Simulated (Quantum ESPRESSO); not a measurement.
# Angle-resolved view of the (001) face of In (6-atom slab), part 5 of 5

How far below the vacuum do the levels of the (001) face of In (6-atom slab) lie, and where along the normal do they sit? Spin–orbit coupling is left out of the bands unless a step names it.

Quantum ESPRESSO 7.5; DFT, PBEsol, plane waves, ultrasoft GBRV pseudopotentials, scalar-relativistic.

So far. Step 2 (The crystal that the slab is cut from): The run ends at a pressure of -2.14 GPa. Step 6 (Projected DOS and spectra): At the Fermi level the DOS is 2.49 states/eV a cell, and on the broadened curves In 5p holds 75 % of the total there.

**7. Bands by layer**

The bands are solved at chosen points on the fixed potential, and their plane-wave coefficients give each state's share by layer.

bands.in

```
&control
  calculation = 'bands'
  prefix = 'pes'
  outdir = './tmp'
  pseudo_dir = './pp'
  verbosity = 'high'
/
&system
  ibrav = 0
  nat = 6
  ntyp = 1
  ecutwfc = 40.0
  ecutrho = 200.0
  occupations = 'smearing'
  nbnd = 49
  smearing = 'fd'
  degauss = 0.00367
/
&electrons
  conv_thr = 3.6e-08
  mixing_beta = 0.3
  electron_maxstep = 120
  mixing_mode = 'local-TF'
  diago_full_acc = .true.
/
ATOMIC_SPECIES
In 114.8180 in_pbesol_v1.4.uspp.F.UPF
CELL_PARAMETERS angstrom
 3.250939850 0.000000000 0.000000000
 0.000000000 3.250939850 0.000000000
 0.000000000 0.000000000 28.368497640
ATOMIC_POSITIONS crystal
In 1.000000000 1.000000000 0.707221820
In 0.500000000 0.500000000 0.625563470
In 1.000000000 1.000000000 0.543599420
In 0.500000000 0.500000000 0.456400580
In 1.000000000 1.000000000 0.374436530
In 0.500000000 0.500000000 0.292778180
K_POINTS crystal
48
 0.50000000 0.50000000 0.00000000 1
 0.47500000 0.47500000 0.00000000 1
 0.45000000 0.45000000 0.00000000 1
 0.42500000 0.42500000 0.00000000 1
 0.40000000 0.40000000 0.00000000 1
 0.37500000 0.37500000 0.00000000 1
 ! [... 40 more points ...]
 0.50000000 0.42857143 0.00000000 1
 0.50000000 0.46428571 0.00000000 1
```

Started as:

```bash
$ OMP_NUM_THREADS=1 mpirun -n 4 pw.x -nk 4 -in bands.in > bands.out
```

What it wrote:

```text
[banner, memory and clock lines left out]
Program PWSCF v.7.5 starts

          URL

     Atomic positions and unit cell read from directory:
     ./tmp/pes.save/

     Message from routine setup:
     using ibrav=0 with symmetry is DISCOURAGED, use correct ibrav instead

     G-vector sticks info

     bravais-lattice index     =            0
     lattice parameter (alat)  =       6.1434  a.u.
     unit-cell volume          =    2023.2559 (a.u.)^3
     number of atoms/cell      =            6
     number of atomic types    =            1
     number of electrons       =        78.00
     number of Kohn-Sham states=           49
     kinetic-energy cutoff     =      40.0000  Ry
     charge density cutoff     =     200.0000  Ry
     Exchange-correlation= SLA  PW   PSX  PSC
                           (   1   4  10   8   0   0   0)

     celldm(1)=   6.143386  celldm(2)=   0.000000  celldm(3)=   0.000000
     celldm(4)=   0.000000  celldm(5)=   0.000000  celldm(6)=   0.000000

     crystal axes: (cart. coord. in units of alat)
               a(1) = (   1.000000   0.000000   0.000000 )
               a(2) = (   0.000000   1.000000   0.000000 )
               a(3) = (   0.000000   0.000000   8.726245 )

     reciprocal axes: (cart. coord. in units 2 pi/alat)
               b(1) = (  1.000000  0.000000  0.000000 )
               b(2) = (  0.000000  1.000000  0.000000 )
               b(3) = (  0.000000  0.000000  0.114597 )

     PseudoPot. # 1 for In read from file:
     ./pp/in_pbesol_v1.4.uspp.F.UPF
     Pseudo is Ultrasoft + core correction, Zval = 13.0
     Generated by new atomic code, or converted to UPF format
     Using radial grid of  889 points,  6 beta functions with:
                l(1) =   0
                l(2) =   0
                l(3) =   1
                l(4) =   1
                l(5) =   2
                l(6) =   2
     Q(r) pseudized with  6 coefficients,  rinner =    1.400   1.400   1.400
                                                       1.400   1.400

     atomic species   valence    mass     pseudopotential
     In               13.00   114.81800     In( 1.00)

     16 Sym. Ops., with inversion, found ( 8 have fractional translation)

                                    s                        frac. trans.

      isym =  1     identity

 cryst.   s( 1) = (     1          0          0      )
                  (     0          1          0      )
                  (     0          0          1      )

 cart.    s( 1) = (  1.0000000  0.0000000  0.0000000 )
                  (  0.0000000  1.0000000  0.0000000 )
                  (  0.0000000  0.0000000  1.0000000 )

      isym =  2     180 deg rotation - cart. axis [0,0,1]

 cryst.   s( 2) = (    -1          0          0      )
                  (     0         -1          0      )
                  (     0          0          1      )

 cart.    s( 2) = ( -1.0000000  0.0000000  0.0000000 )
                  (  0.0000000 -1.0000000  0.0000000 )
                  (  0.0000000  0.0000000  1.0000000 )

      isym =  3     180 deg rotation - cart. axis [0,1,0]

 cryst.   s( 3) = (    -1          0          0      )    f =(  0.5000000 )
                  (     0          1          0      )       (  0.5000000 )
                  (     0          0         -1      )       ( -0.0000000 )

 cart.    s( 3) = ( -1.0000000  0.0000000  0.0000000 )    f =(  0.5000000 )
                  (  0.0000000  1.0000000  0.0000000 )       (  0.5000000 )
                  (  0.0000000  0.0000000 -1.0000000 )       ( -0.0000000 )

      isym =  4     180 deg rotation - cart. axis [1,0,0]

 cryst.   s( 4) = (     1          0          0      )    f =(  0.5000000 )
                  (     0         -1          0      )       (  0.5000000 )
                  (     0          0         -1      )       ( -0.0000000 )

 cart.    s( 4) = (  1.0000000  0.0000000  0.0000000 )    f =(  0.5000000 )
                  (  0.0000000 -1.0000000  0.0000000 )       (  0.5000000 )
                  (  0.0000000  0.0000000 -1.0000000 )       ( -0.0000000 )

      isym =  5     180 deg rotation - cart. axis [1,1,0]

 cryst.   s( 5) = (     0          1          0      )    f =(  0.5000000 )
                  (     1          0          0      )       (  0.5000000 )
                  (     0          0         -1      )       ( -0.0000000 )

 cart.    s( 5) = (  0.0000000  1.0000000  0.0000000 )    f =(  0.5000000 )
                  (  1.0000000  0.0000000  0.0000000 )       (  0.5000000 )
                  (  0.0000000  0.0000000 -1.0000000 )       ( -0.0000000 )

      isym =  6     180 deg rotation - cart. axis [1,-1,0]

 cryst.   s( 6) = (     0         -1          0      )    f =(  0.5000000 )
                  (    -1          0          0      )       (  0.5000000 )
                  (     0          0         -1      )       ( -0.0000000 )

 cart.    s( 6) = (  0.0000000 -1.0000000  0.0000000 )    f =(  0.5000000 )
                  ( -1.0000000  0.0000000  0.0000000 )       (  0.5000000 )
                  (  0.0000000  0.0000000 -1.0000000 )       ( -0.0000000 )

      isym =  7      90 deg rotation - cart. axis [0,0,-1]

 cryst.   s( 7) = (     0         -1          0      )
                  (     1          0          0      )
                  (     0          0          1      )

 cart.    s( 7) = (  0.0000000  1.0000000  0.0000000 )
                  ( -1.0000000  0.0000000  0.0000000 )
                  (  0.0000000  0.0000000  1.0000000 )

      isym =  8      90 deg rotation - cart. axis [0,0,1]

 cryst.   s( 8) = (     0          1          0      )
                  (    -1          0          0      )
                  (     0          0          1      )

 cart.    s( 8) = (  0.0000000 -1.0000000  0.0000000 )
                  (  1.0000000  0.0000000  0.0000000 )
                  (  0.0000000  0.0000000  1.0000000 )

      isym =  9     inversion

 cryst.   s( 9) = (    -1          0          0      )    f =(  0.5000000 )
[...]
cart.    s( 9) = ( -1.0000000  0.0000000  0.0000000 )    f =(  0.5000000 )
[...]
isym = 10     inv. 180 deg rotation - cart. axis [0,0,1]

 cryst.   s(10) = (     1          0          0      )    f =(  0.5000000 )
[...]
cart.    s(10) = (  1.0000000  0.0000000  0.0000000 )    f =(  0.5000000 )
[...]
isym = 11     inv. 180 deg rotation - cart. axis [0,1,0]

 cryst.   s(11) = (     1          0          0      )
[...]
cart.    s(11) = (  1.0000000  0.0000000  0.0000000 )
[...]
isym = 12     inv. 180 deg rotation - cart. axis [1,0,0]

 cryst.   s(12) = (    -1          0          0      )
[...]
k(    2) = (   0.4750000   0.4750000   0.0000000), wk =   0.0416667
        k(    3) = (   0.4500000   0.4500000   0.0000000), wk =   0.0416667
        k(    4) = (   0.4250000   0.4250000   0.0000000), wk =   0.0416667
        k(    5) = (   0.4000000   0.4000000   0.0000000), wk =   0.0416667
        k(    6) = (   0.3750000   0.3750000   0.0000000), wk =   0.0416667
        k(    7) = (   0.3500000   0.3500000   0.0000000), wk =   0.0416667
        k(    8) = (   0.3250000   0.3250000   0.0000000), wk =   0.0416667
        k(    9) = (   0.3000000   0.3000000   0.0000000), wk =   0.0416667
        k(   10) = (   0.2750000   0.2750000   0.0000000), wk =   0.0416667
        k(   11) = (   0.2500000   0.2500000   0.0000000), wk =   0.0416667
        k(   12) = (   0.2250000   0.2250000   0.0000000), wk =   0.0416667
        k(   13) = (   0.2000000   0.2000000   0.0000000), wk =   0.0416667
        k(   14) = (   0.1750000   0.1750000   0.0000000), wk =   0.0416667
        k(   15) = (   0.1500000   0.1500000   0.0000000), wk =   0.0416667
        k(   16) = (   0.1250000   0.1250000   0.0000000), wk =   0.0416667
[...]
cryst. coord.
[...]
k(   41) = (   0.5000000   0.2142857   0.0000000), wk =   0.0416667
        k(   42) = (   0.5000000   0.2500000   0.0000000), wk =   0.0416667
        k(   43) = (   0.5000000   0.2857143   0.0000000), wk =   0.0416667
        k(   44) = (   0.5000000   0.3214286   0.0000000), wk =   0.0416667
        k(   45) = (   0.5000000   0.3571429   0.0000000), wk =   0.0416667
        k(   46) = (   0.5000000   0.3928571   0.0000000), wk =   0.0416667
        k(   47) = (   0.5000000   0.4285714   0.0000000), wk =   0.0416667
        k(   48) = (   0.5000000   0.4642857   0.0000000), wk =   0.0416667

     Dense  grid:    96641 G-vectors     FFT dimensions: (  30,  30, 243)

     Smooth grid:    69255 G-vectors     FFT dimensions: (  30,  30, 216)

     Dynamical RAM for                 wfc:       6.46 MB

     Dynamical RAM for     wfc (w. buffer):       6.46 MB

     Dynamical RAM for           str. fact:       1.47 MB

     Dynamical RAM for           local pot:       0.00 MB

     Dynamical RAM for          nlocal pot:      14.24 MB

     Dynamical RAM for                qrad:       1.14 MB

     Dynamical RAM for          rho,v,vnew:       9.43 MB

     Dynamical RAM for           G-vectors:       6.06 MB

     Dynamical RAM for          h,s,v(r/c):       0.44 MB

     Dynamical RAM for          <psi|beta>:       0.08 MB

     Dynamical RAM for                 psi:      12.93 MB

     Dynamical RAM for                hpsi:      12.93 MB

     Dynamical RAM for                spsi:      12.93 MB

     Dynamical RAM for      wfcinit/wfcrot:      12.98 MB

     Dynamical RAM for           addusdens:      71.89 MB

     The potential is recalculated from file :
     ./tmp/pes.save/charge-density

     negative rho (up, down):  1.119E-04 0.000E+00
     Starting wfcs are   54 randomized atomic wfcs

     Band Structure Calculation
     Davidson diagonalization with overlap

     Computing kpt #:     1  of    12 on this pool

     Computing kpt #:     2  of    12 on this pool

     Computing kpt #:     3  of    12 on this pool

     Computing kpt #:     4  of    12 on this pool

     Computing kpt #:     5  of    12 on this pool

     Computing kpt #:     6  of    12 on this pool

     Computing kpt #:     7  of    12 on this pool

     Computing kpt #:     8  of    12 on this pool

     Computing kpt #:     9  of    12 on this pool

     Computing kpt #:    10  of    12 on this pool

     Computing kpt #:    11  of    12 on this pool

     Computing kpt #:    12  of    12 on this pool

     ethr =  4.62E-11,  avg # of iterations = 37.6

     End of band structure calculation

          k = 0.5000 0.5000 0.0000 (  8688 PWs)   bands (ev):

   -11.4069 -11.4069 -11.3382 -11.3382 -11.3236 -11.3236 -11.2769 -11.2769
   -11.1874 -11.1874 -11.1742 -11.1742 -11.0454 -11.0454 -10.9249 -10.9249
   -10.8872 -10.8872 -10.8710 -10.8710 -10.8442 -10.8442 -10.8180 -10.8180
   -10.7565 -10.7565 -10.7516 -10.7516 -10.7118 -10.7118   1.3442   1.3442
     1.6697   1.6697   1.8431   1.8431   1.8589   1.8589   2.2033   2.2033
     2.9253   2.9253   4.0422   4.0422   5.3242   5.3242   5.5335   5.5335
     6.2250

          k = 0.4750 0.4750 0.0000 (  8702 PWs)   bands (ev):

   -11.4056 -11.4042 -11.3390 -11.3371 -11.3211 -11.3189 -11.2762 -11.2746
   -11.1865 -11.1852 -11.1735 -11.1706 -11.0457 -11.0452 -10.9279 -10.9257
   -10.8875 -10.8871 -10.8724 -10.8719 -10.8461 -10.8445 -10.8195 -10.8180
   -10.7605 -10.7600 -10.7554 -10.7552 -10.7156 -10.7155   0.7479   1.1385
     1.3685   1.6779   1.7777   1.8670   1.9264   2.0905   2.3017   2.5982
     2.9485   3.2219   3.9375   4.0650   5.0910   5.5498   5.5562   5.5585
     6.1248

          k = 0.4500 0.4500 0.0000 (  8706 PWs)   bands (ev):

   -11.4012 -11.3959 -11.3384 -11.3334 -11.3138 -11.3080 -11.2738 -11.2673
   -11.1824 -11.1787 -11.1715 -11.1609 -11.0461 -11.0446 -10.9359 -10.9279
   -10.8885 -10.8872 -10.8766 -10.8745 -10.8518 -10.8457 -10.8241 -10.8185
   -10.7728 -10.7707 -10.7661 -10.7657 -10.7268 -10.7266   0.0457   0.4466
[...]
6.0326

          k = 0.4250 0.4250 0.0000 (  8676 PWs)   bands (ev):

[...]
6.5007

          k = 0.4000 0.4000 0.0000 (  8668 PWs)   bands (ev):

[...]
6.8934

          k = 0.3750 0.3750 0.0000 (  8652 PWs)   bands (ev):

[...]
7.2835

          k = 0.3500 0.3500 0.0000 (  8661 PWs)   bands (ev):

[...]
7.3221

          k = 0.3250 0.3250 0.0000 (  8655 PWs)   bands (ev):

[...]
7.2800

          k = 0.3000 0.3000 0.0000 (  8649 PWs)   bands (ev):

[...]
7.9358

          k = 0.2750 0.2750 0.0000 (  8643 PWs)   bands (ev):

[...]
8.0215

          k = 0.2500 0.2500 0.0000 (  8629 PWs)   bands (ev):

[...]
7.7759

          k = 0.2250 0.2250 0.0000 (  8641 PWs)   bands (ev):

[...]
8.1068

          k = 0.2000 0.2000 0.0000 (  8623 PWs)   bands (ev):

[...]
8.3621

          k = 0.1750 0.1750 0.0000 (  8619 PWs)   bands (ev):

[...]
8.1182

          k = 0.1500 0.1500 0.0000 (  8609 PWs)   bands (ev):

[...]
8.0702

          k = 0.1250 0.1250 0.0000 (  8589 PWs)   bands (ev):

[...]
8.5975

[...]
k = 0.5000 0.2143 0.0000 (  8636 PWs)   bands (ev):

[...]
8.3745

          k = 0.5000 0.2500 0.0000 (  8638 PWs)   bands (ev):

[...]
7.6270

          k = 0.5000 0.2857 0.0000 (  8646 PWs)   bands (ev):

[...]
6.9125

          k = 0.5000 0.3214 0.0000 (  8646 PWs)   bands (ev):

[...]
6.9730

          k = 0.5000 0.3571 0.0000 (  8676 PWs)   bands (ev):

[...]
6.9811

          k = 0.5000 0.3929 0.0000 (  8696 PWs)   bands (ev):

[...]
6.5352

          k = 0.5000 0.4286 0.0000 (  8700 PWs)   bands (ev):

[...]
0.8700   0.8700   1.5543   1.5543   2.6508   2.6508   2.8892   2.8892
     3.0798   3.0798   4.2333   4.2333   4.9984   4.9984   5.9504   5.9504
     6.2848

          k = 0.5000 0.4643 0.0000 (  8716 PWs)   bands (ev):

   -11.4049 -11.4049 -11.3381 -11.3381 -11.3199 -11.3199 -11.2754 -11.2754
   -11.1859 -11.1859 -11.1721 -11.1721 -11.0454 -11.0454 -10.9269 -10.9269
   -10.8873 -10.8873 -10.8722 -10.8722 -10.8454 -10.8454 -10.8188 -10.8188
   -10.7603 -10.7603 -10.7554 -10.7554 -10.7157 -10.7157   0.9599   0.9599
     1.3470   1.3470   1.9481   1.9481   2.0906   2.0906   2.3919   2.3919
     3.0739   3.0739   4.0218   4.0218   5.2524   5.2524   5.6049   5.6049
     6.3350

     XML data file, pseudopotentials, collected wavefunctions

                                        0.00s GPU  (     452 calls)
```

Wall time 30 s (4 MPI ranks of AMD EPYC 9R45, shared host); 2 min of CPU time.

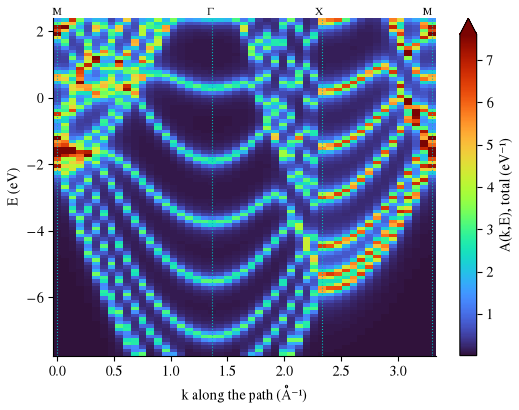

A(k,E), total over k along the path and E. Zero: Fermi level.

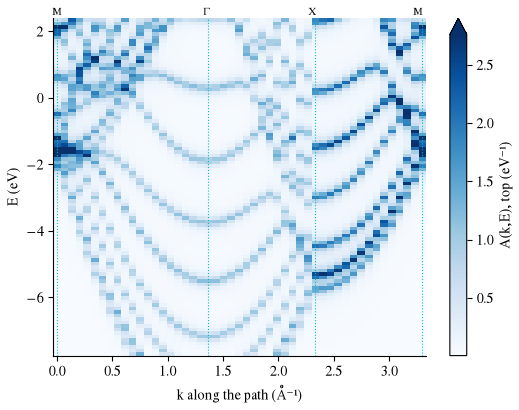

A(k,E), top over k along the path and E. Zero: Fermi level.

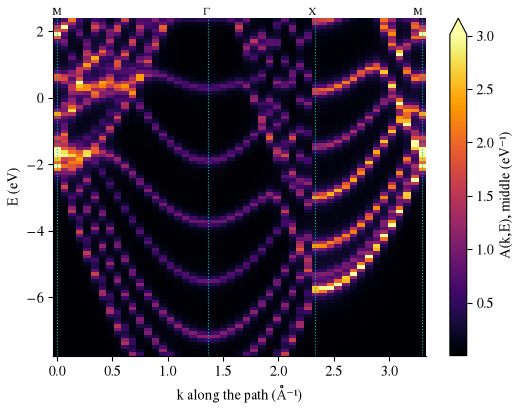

A(k,E), middle over k along the path and E. Zero: Fermi level.

Peaks of A(k,E) at the labelled points: for each region the eleven nearest the zero at most, each over 6 % of that point's highest, and the highest may be left out; weight and spread sum the levels within three half widths or 0.3 eV, so near peaks share levels. Peaks of the spectral function, the first 40 of 60 rows:

```tsv
point	weight on	E (eV)	A (1/eV)	weight near the peak	rms spread of levels (eV)
M	total	-2.08	7.517	2	0
M	total	-1.58	14.95	6	0.086
M	total	-1.22	7.769	2	0
M	total	-0.5	6.734	2	0
M	total	0.62	6.555	2	0
M	total	1.9	7.657	4	0.105
M	total	2.1	7.709	4	0.105
M	top	-2.08	1.973	0.502	0
M	top	-1.58	5.569	2.07	0.078
M	top	-1.22	3.039	0.8	0
M	top	-0.5	2.118	0.624	0
M	top	0.62	2.088	0.636	0
M	top	1.92	2.228	1.364	0.102
M	top	2.1	3.026	1.364	0.102
M	middle	-2.08	3.571	0.996	0
M	middle	-1.74	4.069	1.86	0.092
M	middle	-1.58	3.811	1.86	0.092
M	middle	-1.22	1.692	0.4	0
M	middle	-0.5	2.498	0.752	0
M	middle	0.62	2.38	0.728	0
M	middle	1.9	3.253	1.272	0.091
Γ	total	-7.18	3.199	1	0
Γ	total	-5.52	3.198	1	0
Γ	total	-3.76	3.207	1	0
Γ	total	-1.9	3.206	1	0
Γ	total	0.28	3.199	1	0
Γ	total	2.42	3.218	1	0
Γ	top	-7.18	1.04	0.325	0
Γ	top	-5.52	1.179	0.369	0
Γ	top	-3.76	1.142	0.356	0
Γ	top	-1.9	1.162	0.363	0
Γ	top	0.28	1.203	0.376	0
Γ	top	2.42	1.186	0.371	0
Γ	middle	-7.18	1.118	0.35	0
Γ	middle	-5.52	0.839	0.262	0
Γ	middle	-3.76	0.923	0.288	0
Γ	middle	-1.9	0.879	0.274	0
Γ	middle	0.28	0.781	0.245	0
Γ	middle	2.42	0.657	0.206	0
X	total	-5.76	6.744	2	0
```

States with weight above 0.08 nearest the zero at M of the zone, within the window kept, -8.0 to 2.4 eV (levels that the program groups as degenerate share a row):

```tsv
E (eV)	weight, total	weight, top	weight, middle
-2.08	2.00	0.50	1.00
-1.75	2.00	0.52	0.96
-1.58	2.00	0.85	0.29
-1.56	2.00	0.70	0.60
-1.22	2.00	0.80	0.40
-0.50	2.00	0.62	0.75
0.62	2.00	0.64	0.73
1.90	2.00	0.52	0.95
2.11	2.00	0.84	0.32
```

States with weight above 0.08 nearest the zero at Γ of the zone, within the window kept, -8.0 to 2.4 eV (levels that the program groups as degenerate share a row):

```tsv
E (eV)	weight, total	weight, top	weight, middle
-7.18	1.00	0.33	0.35
-5.51	1.00	0.37	0.26
-3.76	1.00	0.36	0.29
-1.90	1.00	0.36	0.27
0.28	1.00	0.38	0.24
2.41	1.00	0.37	0.21
```

States with weight above 0.08 nearest the zero at X of the zone, within the window kept, -8.0 to 2.4 eV (levels that the program groups as degenerate share a row):

```tsv
E (eV)	weight, total	weight, top	weight, middle
-5.76	2.00	0.50	1.00
-5.33	2.00	0.85	0.29
-4.45	2.00	0.64	0.73
-2.98	2.00	0.62	0.77
-1.49	2.00	0.78	0.43
0.20	2.00	0.67	0.66
2.29	2.00	0.71	0.58
```

**8. Summary of results**

* work function: 3.94 eV

What this shows: The Fermi level of the (001) face of In (6-atom slab) lies 3.94 eV below the vacuum. No level with weight over 0.3 between −3.0 and 2.4 eV at the labelled points has over 36 % of its weight in the top region and under 6 % in the middle, the test used here for a surface state; levels near these limits can still be surface states of a thicker slab. At 21.2 eV the valence spectrum has its highest listed peaks within 10.8 eV at 0.6 eV (In 5p), 1.0 eV (In 5p), 1.5 eV (In 5p), 2.6 eV (In 5p) and 5.3 eV (In 5p). At 1486.7 eV the valence spectrum has its highest listed peaks within 13 eV at 3.0 eV (In 5s), 3.7 eV (In 5s), 4.0 eV (In 5s), 4.4 eV (In 5s) and 5.3 eV (In 5s), and the deeper In 4d line at 14.5 eV is higher still (without the spin–orbit splitting that a measurement shows). The shell named is the one with most of the intensity, cross sections included, not always the one with most states there. In the main run, from 1486.7 eV towards hard X-rays the In 5s share grows by 14 points, as its cross section falls more slowly with photon energy than those of the shells it gains on. Semilocal functionals put filled localised shells such as In 4d too near the top of the filled states. Small or evenly spaced maxima in the DOS and spectra can be ripples of the k-mesh or the slab's few quantum-well levels. Spin–orbit coupling is left out, which matters for the heavy atoms here. The slab's own atoms span 11.8 Å, so bulk bands appear as a few quantum-well levels, and states of the two faces can mix.

[Logs are printed without paths, hosts, clocks, repeated set-up lines and the standing remarks that a program may print on its own settings, such as how far it seeks lower states.]

[Hosts, paths, dates, database ids (printed as entryN), source tags and the programs' standing remarks are cut or masked in the printed files.]

[Maps of the electrostatic potential energy from the unnamed code leave out the sawtooth potential of an applied field or a dipole correction, so their vacuum need not be flat; work functions include it.]
